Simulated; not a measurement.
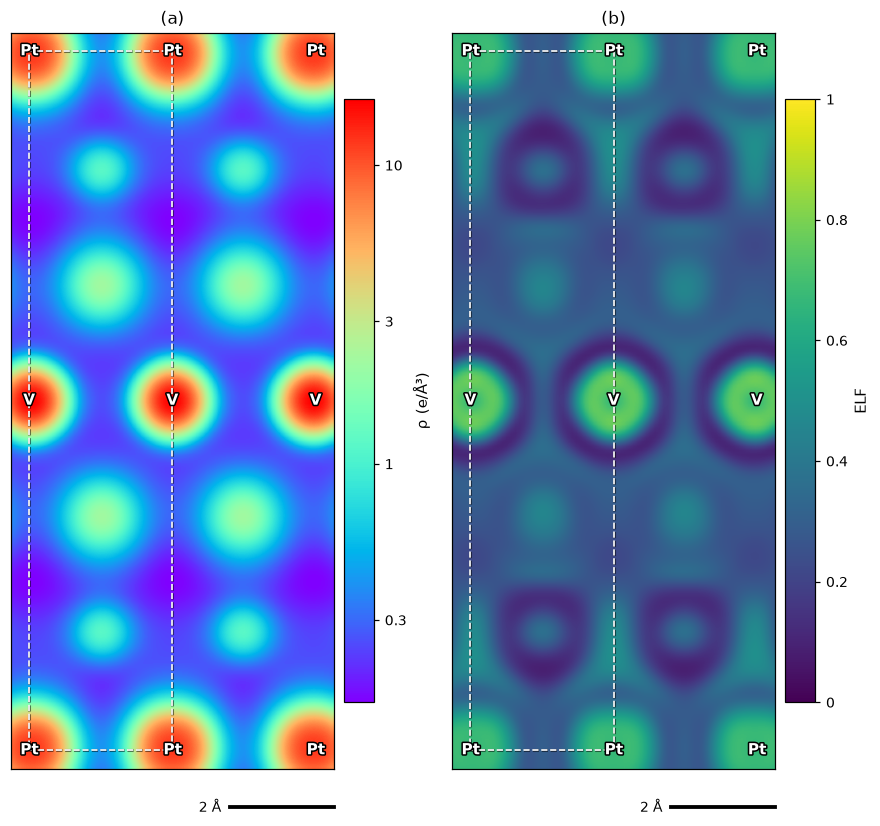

VPt. (a) valence charge density (pseudo); (b) ELF on the (010) plane of the conventional cell.

Space group R-3m; a structure from a database of computed crystals, not necessarily the ambient phase.

Theory: Kohn-Sham DFT of a periodic cell, PBE, built-in PAW.

In a PAW calculation such maps are meaningful between the atoms, not at the nuclei.

The calculation's input:

```
crystal:
  lattice:
    - [1.3717760078, 0.7919952474, 4.4644864631]
    - [-1.3717760078, 0.7919952474, 4.4644864631]
    - [0.0, -1.5839904947, 4.4644864631]
  atoms:
    - { symbol: Pt, position: [0.0, 0.0, 0.0] }
    - { symbol: V, position: [0.5, 0.5, 0.5] }
hamiltonian:
  xc: pbe
  pseudopotentials: { kind: paw }
kpoints:
  mp_grid: { grid: [11, 11, 11] }
scf:
  occupations: { method: fermi_dirac, width: 0.05 }
output:
  forces: true
  stress: true
  eigenvalues: true
  write_density: true
  write_potential: true
  elf: true
  volumetric_format: npy
```

Launched as:

```sh
dft run input.yaml --threads 2 --pin off --max-ram 5632MiB --backend cpu --events-out ev --progress --plain --runs-dir out
```

Below, planes, directions and counts refer to the conventional cell (a = 2.74 Å, b = 2.74 Å, c = 13.39 Å, α = 90.00°, β = 90.00°, γ = 120.00°).

**Read the bonding off the picture.**

- Atoms in the plane: Pt and V.
- Atoms just off the plane (Pt, 0.8 Å away and V, 0.8 Å away) can leave unmarked features too.
- Pt–Pt (2.74 Å): ρ is about 0.4 e/Å³ halfway; the ELF is about 0.30 at the midpoint: no shared electron pair shows on this line.
- V–V (2.74 Å): ρ at the midpoint is about 0.25 e/Å³; the ELF is about 0.30 at the midpoint: no localised pair shows between them.
- Between the atoms the lowest density in this plane is 0.16 e/Å³.
- The features right at Pt and V lie inside the PAW spheres, where the map follows smoothed inner orbitals and isn't to be read closely.

Time and hardware: the PBE single point behind this (2 atoms in its input) took 2.5 s of wall time on 2 threads of Arm Neoverse V2, with a peak memory of 0.36 GiB. The host was shared with other jobs. The program was a development build.
